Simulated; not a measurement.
# NiS: one change and its effect

System: NiS (P6₃/mmc, 4 atoms in the cell).
Method of run 1: Kohn-Sham DFT of a periodic cell, PBEsol, all-electron LAPW, scalar-relativistic, spin-polarised.

The structure derives from an entry of the Crystallography Open Database. Text and figures count atoms from 1; the logs count them from 0 in places.

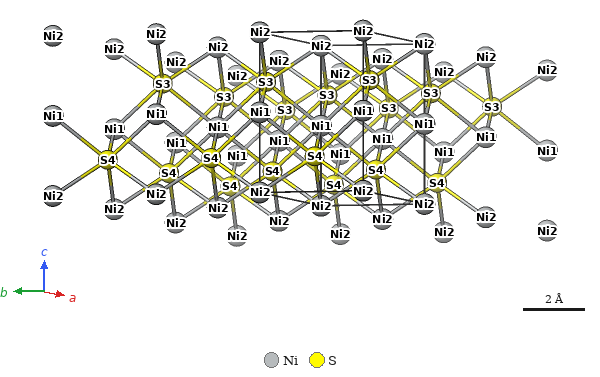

The input geometry (ball-and-stick view of the cell of the calculation, repeated 3 × 3 × 1, seen at an oblique angle; atoms are numbered from 1 in the order of the input). Near neighbours in the crystal (not all of them lie inside the picture): Ni has 6 S at 2.39 Å; S has 6 Ni at 2.39 Å.

The input, run 1:
```yaml
crystal:
  lattice:
    - [3.425, 0.0, 0.0]
    - [-1.7125, 2.966137008, 0.0]
    - [0.0, 0.0, 5.34]
  atoms:
    - { symbol: Ni, position: [0.0, 0.0, 0.5], spin: 1.0 }
    - { symbol: Ni, position: [0.0, 0.0, 0.0], spin: -1.0 }
    - { symbol: S, position: [0.6666666667, 0.3333333333, 0.75] }
    - { symbol: S, position: [0.3333333333, 0.6666666667, 0.25] }
kpoints:
  mp_grid: { grid: [9, 9, 5] }
scf:
  occupations: { method: fermi_dirac, width: 0.05 }
hamiltonian:
  xc: pbesol
  pseudopotentials: { kind: all_electron, lapw: { basis_error: 0.002 } }
magnetization:
  spin_polarized: true
output:
  forces: true
  stress: true
  eigenvalues: true
```

Command:
```bash
dft run input.yaml --threads 4 --pin off --max-ram 12288MiB --backend cpu --events-out ev --progress --plain --runs-dir out
```

Hardware: 4 threads of Intel Xeon @ 2.50GHz (Skylake/Cascade Lake), 189 GiB of memory available, shared host.

Output, shortened to warnings, some set-up lines, iterations and results (run 1):
```
WARN: the starting moments were not kept: the SCF closed with an absolute magnetisation of 1.2e-5 μB, where they sum to 2 μB in size (2 sites). That is at most 0.1 of that sum. Measured as dr2_m measures the in/out step, that magnetisation stands 1.0e-11 eV from none, at or under the dr2_threshold of 1.0e-7 eV: it is no larger than a step whose dr2_m would equal this threshold. The system may …
Basis set: ecut = 244.81420933218243 eV, 487 PW (Γ), exchange–correlation at level 2
Symmetry: 12 space group operations
k-points: 50 of 405
Initial density: superposition of atomic densities (chi_scale 0.1, normalization cell)
[...]
SCF iter   1: F=—  HF=-104388.394621 eV  |F-HF|=—  |Δ(HF+E_count)|=         —  Δρ=2.58e-2 (↑2.57e-2 ↓2.58e-2)  dr2=6.94e-1  dr2_m=2.18e-1  M=-0.000 μB ∫|m|=0.627 μB  β_m=0.30 …
SCF iter   2: F=—  HF=-104388.692605 eV  |F-HF|=—  |Δ(HF+E_count)|=   2.98e-1  Δρ=1.66e-2 (↑1.66e-2 ↓1.66e-2)  dr2=1.77e-1  dr2_m=1.02e-1  M=0.000 μB ∫|m|=0.664 μB  β_m=0.44  …
SCF iter   3: F=—  HF=-104388.782099 eV  |F-HF|=—  |Δ(HF+E_count)|=   8.95e-2  Δρ=1.31e-2 (↑1.31e-2 ↓1.31e-2)  dr2=3.07e-1  dr2_m=4.17e-2  M=-0.000 μB ∫|m|=0.470 μB  β_m=0.46 …
SCF iter   4: F=—  HF=-104388.673815 eV  |F-HF|=—  |Δ(HF+E_count)|=   1.08e-1  Δρ=2.38e-3 (↑2.38e-3 ↓2.36e-3)  dr2=1.78e-2  dr2_m=8.01e-5  M=0.000 μB ∫|m|=0.376 μB  β_m=0.73  …
SCF iter   5: F=—  HF=-104388.679513 eV  |F-HF|=—  |Δ(HF+E_count)|=         —  Δρ=1.35e-3 (↑1.01e-3 ↓1.35e-3)  dr2=4.85e-3  dr2_m=1.12e-4  M=-0.001 μB ∫|m|=0.240 μB  β_m=0.86 …
[... 8 lines ...]
SCF iter  14: F=—  HF=-104388.680892 eV  |F-HF|=—  |Δ(HF+E_count)|=   5.86e-9  Δρ=1.23e-6 (↑1.23e-6 ↓1.08e-6)  dr2=4.03e-9  dr2_m=4.49e-11  M=-0.000 μB ∫|m|=0.000 μB  …
SCF iter  15: F=—  HF=-104388.680892 eV  |F-HF|=—  |Δ(HF+E_count)|=  3.35e-10  Δρ=1.25e-6 (↑6.21e-7 ↓1.25e-6)  dr2=4.07e-9  dr2_m=8.77e-11  M=-0.000 μB ∫|m|=0.000 μB  …
SCF iter  16: F=—  HF=-104388.680892 eV  |F-HF|=—  |Δ(HF+E_count)|=  5.53e-10  Δρ=4.25e-7 (↑4.25e-7 ↓3.58e-7)  dr2=4.57e-10  dr2_m=7.37e-12  M=-0.000 μB ∫|m|=0.000 μB  …
SCF iter  17: F=-104388.680892 eV  HF=-104388.680892 eV  |F-HF|=3.49e-10  |Δ(HF+E_count)|=    0.00e0  Δρ=1.25e-7 (↑1.10e-7 ↓1.25e-7)  dr2=8.44e-11  dr2_m=7.20e-14  M=-0.000 …
SCF 1 converged in 17 iterations: F = -104388.680892 eV  dr2 = 8.44e-11
WARN: the starting moments were not kept: the SCF closed with an absolute magnetisation of 1.2e-5 μB, where they sum to 2 μB in size (2 sites). That is at most 0.1 of that sum. Measured as dr2_m measures the in/out step, that magnetisation stands 1.0e-11 eV from none, at or under the dr2_threshold …
SCF converged after 17 iterations
Magnetization: -0.0000 μB (32.0000 up, 32.0000 down)
Absolute magnetization: 0.0000 μB (∫|ρ↑−ρ↓|)
Spin contamination: 0.0000 ħ² per cell (⟨S²⟩ above its minimum at these occupations)
Per-site moments (μB) at R_I (Å): [(-4.99248222141091e-6, 1.3299199390708667), (4.903000702327631e-6, 1.3299199390708667), (-4.950978294004926e-9, 1.0559621124430145), (-4.950978294004926e-9, 1.0559621124430145)]
Free energy (F): -104388.680892 eV
Harris-Foulkes:  -104388.680892 eV  (|F-HF|=3.49e-10)
Internal energy: -104388.658000 eV  (E = F + TS)
E sigma→0 (E₀):  -104388.669446 eV
Entropy (-TS):   -0.022892 eV (-5.723 meV/atom)
Fermi energy:    13.562976 eV
--- Per-component energies (eV) ---
  E_band       = -3089.177665
  E_kinetic    = 105784.563030
  E_xc         = -4752.110293
  E_electrostatic = -205421.110737  (all electrons and nuclei)
  E_smearing   = -0.022892  (= −TS)
  E_closure    = 0.000000  (closes the sum)
[...]
```

For run 2 the input was changed thus:
```diff
-    - { symbol: Ni, position: [0.0, 0.0, 0.0], spin: -1.0 }
+    - { symbol: Ni, position: [0.0, 0.0, 0.0], spin: 1.0 }
```

Predict how the results change.

The energy is the same within 0.01 meV per atom. The SCF takes 12 iterations against 17. The irreducible k-points go from 50 to 36. On the same kind of shared host run 2 took about 0.3 times as long.

Output, shortened to warnings, some set-up lines, iterations and results (run 2):
```
WARN: the starting moments were not kept: the SCF closed with an absolute magnetisation of 1.1e-6 μB, where they sum to 2 μB in size (2 sites). That is at most 0.1 of that sum. Measured as dr2_m measures the in/out step, that magnetisation stands 7.3e-14 eV from none, at or under the dr2_threshold of 1.0e-7 eV: it is no larger than a step whose dr2_m would equal this threshold. The system may …
Basis set: ecut = 244.81420933218243 eV, 487 PW (Γ), exchange–correlation at level 2
Symmetry: 24 space group operations
k-points: 36 of 405
Initial density: superposition of atomic densities (chi_scale 0.1, normalization cell)
[...]
SCF iter   1: F=—  HF=-104388.430311 eV  |F-HF|=—  |Δ(HF+E_count)|=         —  Δρ=3.53e-2 (↑1.84e-2 ↓3.53e-2)  dr2=7.13e-1  dr2_m=2.80e-1  M=0.368 μB ∫|m|=0.404 μB  β_m=0.30  …
SCF iter   2: F=—  HF=-104388.730678 eV  |F-HF|=—  |Δ(HF+E_count)|=   3.00e-1  Δρ=2.19e-2 (↑1.66e-2 ↓2.19e-2)  dr2=1.79e-1  dr2_m=1.52e-1  M=0.312 μB ∫|m|=0.351 μB  β_m=0.49  …
SCF iter   3: F=—  HF=-104389.001426 eV  |F-HF|=—  |Δ(HF+E_count)|=   2.71e-1  Δρ=1.85e-2 (↑7.74e-3 ↓1.85e-2)  dr2=4.73e-1  dr2_m=3.33e-2  M=0.188 μB ∫|m|=0.206 μB  β_m=0.46  …
SCF iter   4: F=—  HF=-104388.678289 eV  |F-HF|=—  |Δ(HF+E_count)|=   3.23e-1  Δρ=2.57e-3 (↑2.38e-3 ↓2.57e-3)  dr2=1.95e-2  dr2_m=3.61e-5  M=0.074 μB ∫|m|=0.086 μB  β_m=0.73  …
SCF iter   5: F=—  HF=-104388.680660 eV  |F-HF|=—  |Δ(HF+E_count)|=         —  Δρ=1.29e-3 (↑1.19e-3 ↓1.29e-3)  dr2=5.79e-3  dr2_m=1.16e-5  M=0.030 μB ∫|m|=0.034 μB  β_m=0.87  …
SCF iter   6: F=—  HF=-104388.681032 eV  |F-HF|=—  |Δ(HF+E_count)|=   3.72e-4  Δρ=5.46e-4 (↑5.17e-4 ↓5.46e-4)  dr2=1.03e-3  dr2_m=1.67e-6  M=0.006 μB ∫|m|=0.007 μB  β_m=0.85  …
SCF iter   7: F=—  HF=-104388.680870 eV  |F-HF|=—  |Δ(HF+E_count)|=   1.62e-4  Δρ=1.41e-4 (↑1.41e-4 ↓1.20e-4)  dr2=4.89e-5  dr2_m=3.45e-7  M=-0.003 μB ∫|m|=0.003 μB  β_m=0.93 …
SCF iter   8: F=—  HF=-104388.680888 eV  |F-HF|=—  |Δ(HF+E_count)|=   1.85e-5  Δρ=2.45e-5 (↑2.45e-5 ↓1.71e-5)  dr2=7.47e-7  dr2_m=1.01e-7  M=-0.001 μB ∫|m|=0.001 μB  β_m=0.89 …
SCF iter   9: F=—  HF=-104388.680888 eV  |F-HF|=—  |Δ(HF+E_count)|=   2.46e-7  Δρ=1.17e-5 (↑1.12e-5 ↓1.17e-5)  dr2=1.89e-7  dr2_m=2.86e-8  M=-0.001 μB ∫|m|=0.001 μB  β_m=0.94 …
SCF iter  10: F=—  HF=-104388.680888 eV  |F-HF|=—  |Δ(HF+E_count)|=   1.33e-7  Δρ=1.89e-6 (↑1.89e-6 ↓1.83e-6)  dr2=4.10e-9  dr2_m=6.66e-11  M=0.000 μB ∫|m|=0.000 μB  β_m=0.97 …
SCF iter  11: F=—  HF=-104388.680888 eV  |F-HF|=—  |Δ(HF+E_count)|=   2.02e-9  Δρ=5.89e-7 (↑5.89e-7 ↓5.85e-7)  dr2=3.61e-10  dr2_m=8.99e-12  M=0.000 μB ∫|m|=0.000 μB  …
SCF iter  12: F=-104388.680888 eV  HF=-104388.680888 eV  |F-HF|=2.91e-11  |Δ(HF+E_count)|=  7.28e-10  Δρ=8.97e-8 (↑8.53e-8 ↓8.97e-8)  dr2=1.73e-11  dr2_m=6.78e-14  M=0.000 μB …
SCF 1 converged in 12 iterations: F = -104388.680888 eV  dr2 = 1.73e-11
WARN: the starting moments were not kept: the SCF closed with an absolute magnetisation of 1.1e-6 μB, where they sum to 2 μB in size (2 sites). That is at most 0.1 of that sum. Measured as dr2_m measures the in/out step, that magnetisation stands 7.3e-14 eV from none, at or under the dr2_threshold …
SCF converged after 12 iterations
Magnetization: 0.0000 μB (32.0000 up, 32.0000 down)
Absolute magnetization: 0.0000 μB (∫|ρ↑−ρ↓|)
Spin contamination: 0.0000 ħ² per cell (⟨S²⟩ above its minimum at these occupations)
Per-site moments (μB) at R_I (Å): [(3.7377561667994996e-7, 1.3299199390708667), (3.7377561667994996e-7, 1.3299199390708667), (9.346789209274675e-8, 1.055962112443015), (9.346789209274675e-8, 1.055962112443015)]
Free energy (F): -104388.680888 eV
Harris-Foulkes:  -104388.680888 eV  (|F-HF|=2.91e-11)
Internal energy: -104388.657996 eV  (E = F + TS)
E sigma→0 (E₀):  -104388.669442 eV
Entropy (-TS):   -0.022892 eV (-5.723 meV/atom)
Fermi energy:    13.562979 eV
--- Per-component energies (eV) ---
  E_band       = -3089.177409
  E_kinetic    = 105784.561669
  E_xc         = -4752.110160
  E_electrostatic = -205421.109505  (all electrons and nuclei)
  E_smearing   = -0.022892  (= −TS)
  E_closure    = 0.000000  (closes the sum)
[...]
```

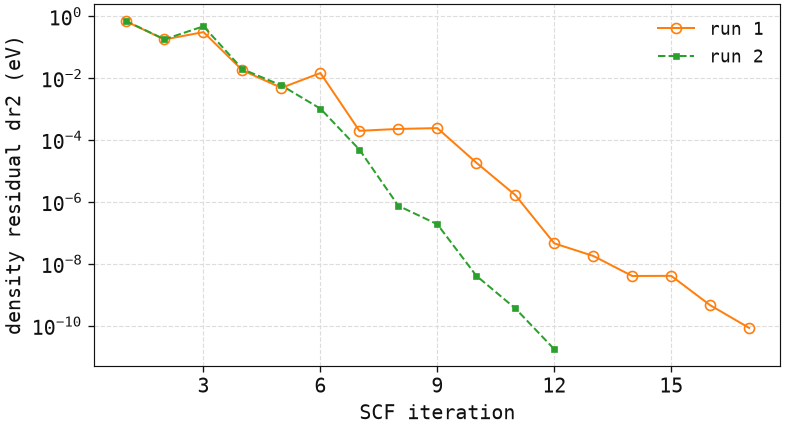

Convergence of the two runs: density residual dr2 against the SCF iteration. Run 1 takes 17 iterations in all, and run 2 takes 12.

The two runs side by side:

| quantity | run 1 | run 2 |
| --- | --- | --- |
| outcome | converged | converged |
| free energy per atom (eV) | −26097.1702 | −26097.1702 |
| energy per atom, smearing taken to zero (eV) | −26097.1674 | −26097.1674 |
| gap on the mesh (eV) | 0.00 | 0.00 |
| net moment of the cell (μB) | 0.00 | 0.00 |
| absolute moment of the cell (μB) | 0.00 | 0.00 |
| pressure (GPa) | −8.44 | −8.44 |
| largest force (eV/Å) | 0.000 | 0.000 |
| SCF iterations | 17 | 12 |
| irreducible k-points | 50 | 36 |
| plane waves at Γ | 487 | 487 |
| wall time (shared host) | 4 min | 72 s |

For both runs: Warnings: some starting moments were not kept. The cell is under a tension of 8.4 GPa at this level, so it is not at its equilibrium volume.
